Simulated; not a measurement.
System: Ti3InC (Pm-3m), space group Pm-3m.

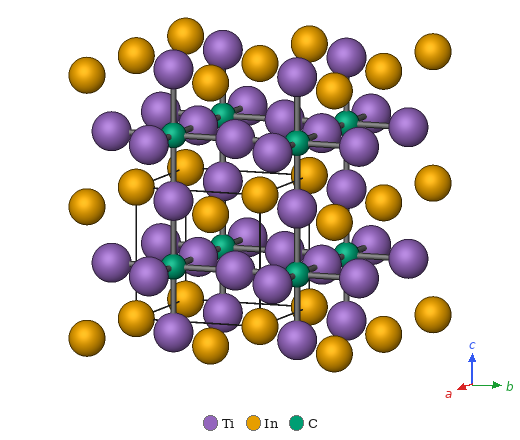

The structure (titanium purple, indium orange, carbon teal). 2×2×2 cells are drawn. Some periodic images of atoms are drawn too.

```
Ti In C
1.0
     4.23998    0.00000    0.00000
     0.00000    4.23998    0.00000
     0.00000    0.00000    4.23998
Ti In C
3 1 1
Direct
  0.50000 0.50000 0.00000
  0.50000 0.00000 0.50000
  0.00000 0.50000 0.50000
  0.00000 0.00000 0.00000
  0.50000 0.50000 0.50000
```

Computed with an electronic-structure code: DFT PBEsol, scalar-relativistic, plane waves, PAW; PAW set soft_1. Run with cutoff 420 eV, 8×8×8 k-mesh, 4×4×4 q-mesh, Methfessel-Paxton occupations, smearing width 0.2 eV, volume 1.03 of the rest volume, PAW set soft 1. With no gap, or one that is small against the smearing, the frequencies hang on the k mesh and the smearing, most of all near Kohn anomalies. The phonon runs are without spin polarisation, although the cell has an odd electron count. The PAW files were made for PBE and serve the other functionals too.

Phonopy on the run's constants, 13x13x13 mesh, Gaussian sigma 4.8 cm-1. Interpolated from a 4×4×4 q mesh.

**Question.** Give the partial phonon density of states against wavenumber at this level of theory.

The top quarter of the spectrum is 89 % motion of C, the lightest element. The partial phonon density of states (C) has its highest peak at 596 cm⁻¹.

The partial phonon density of states has structure finer than the step of the table below, so its rows give means over 50 cm⁻¹, whole bins alone (the curve runs from -10 to 659 cm⁻¹). Peaks (cm⁻¹: height): C 596.2: 0.0667; In 107.9: 0.0500, 166.8: 0.0204; Ti 166.8: 0.0720, 230.0: 0.0761, 246.8: 0.0855, 617.3: 0.0128.

Partial phonon density of states against wavenumber; means over each step; values in 1/cm⁻¹/cell:

```csv
wavenumber (cm⁻¹),C,In,Ti
50,1.1e-4,0.00208,0.00188
100,1.9e-4,0.0355,0.0137
150,0.00102,0.0155,0.0334
200,0.00121,0.00440,0.0446
250,0.00292,0.00235,0.0561
300,8.8e-4,5.8e-6,0.0189
350,1.0e-4,0,0.00492
400,0,0,1.6e-6
450,0,0,0
500,0,0,0
550,3.3e-5,0,4.0e-7
600,0.0490,1.2e-5,0.00540
```

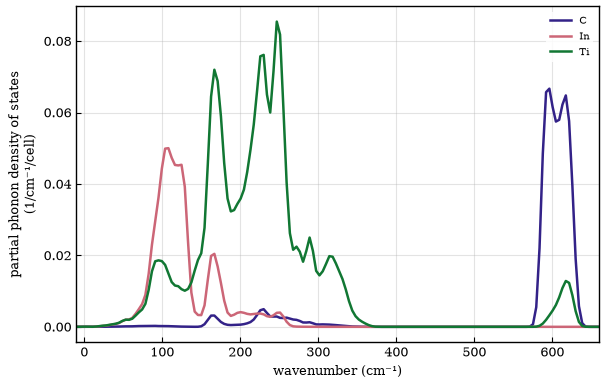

Partial phonon density of states, plotted against wavenumber.

The run (DFPT phonons, PBEsol, Ti3InC, 5 atoms, k-mesh 8×8×8, cutoff 420 eV, q-mesh 4×4×4) took 21 min on 4 threads of Arm Neoverse V1, shared host.

[Logs are printed without paths, hosts, clocks, repeated set-up lines and the standing remarks that a program may print on its own settings, such as how far it seeks lower states.]

[Hosts, paths, dates, database ids (printed as entryN), source tags and the programs' standing remarks are cut or masked in the printed files.]
